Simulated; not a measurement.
# The band structure of GaP with displaced atoms

GaP (space group F4̄3m) with its atoms displaced at random by 0.04 Å (root mean square). Each dot is a state of the changed cell, its area the share of a small-cell state at that wave vector; grey lines are the bands of the unchanged cell, joined by number, so that crossings can look like narrow gaps. Computed with PBE (a plane-wave cutoff of 420 eV and 4 × 4 × 4 k-points). Zero is the highest filled state on the path of each.

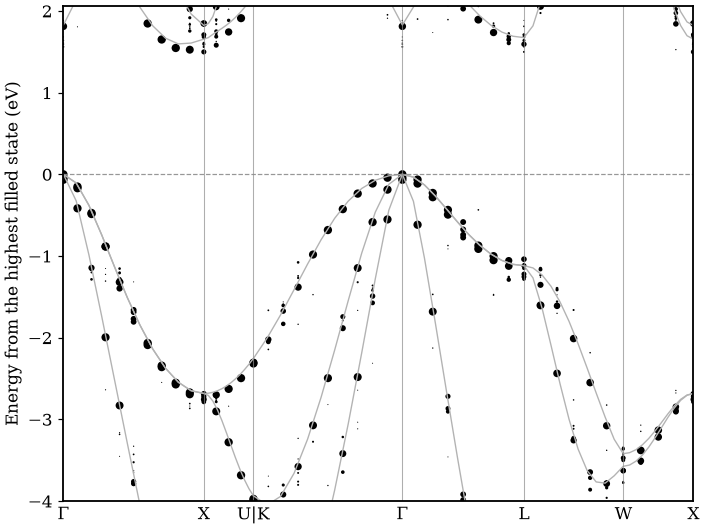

Of the filled weight down to −4.0 eV, 61 % lies in levels that hold at least 0.8 of a state, those at one energy counted together, and 26 % in fragments under 0.5. So the bands are blurred but not washed out by the displacements. On this path the gap is 1.50 eV, against 1.60 eV in the unchanged cell. One set of positions of 16 atoms is shown; an average over many would turn the separate levels into smooth, broadened bands. Spin–orbit coupling is left out.

What the underlying runs cost (PBE, GaP, cutoff 420 eV), all on 4 threads of Intel Xeon Gold 6455B (Sapphire Rapids), shared host:

| run | atoms | k-mesh | dense mesh | wall time |
| --- | --- | --- | --- | --- |
| SCF, states at listed k-points and DOS | 16 | 4×4×4 | – | 33 s |
| SCF, bands and DOS | 2 | 8×8×8 | 12×12×12 | 1.4 s |
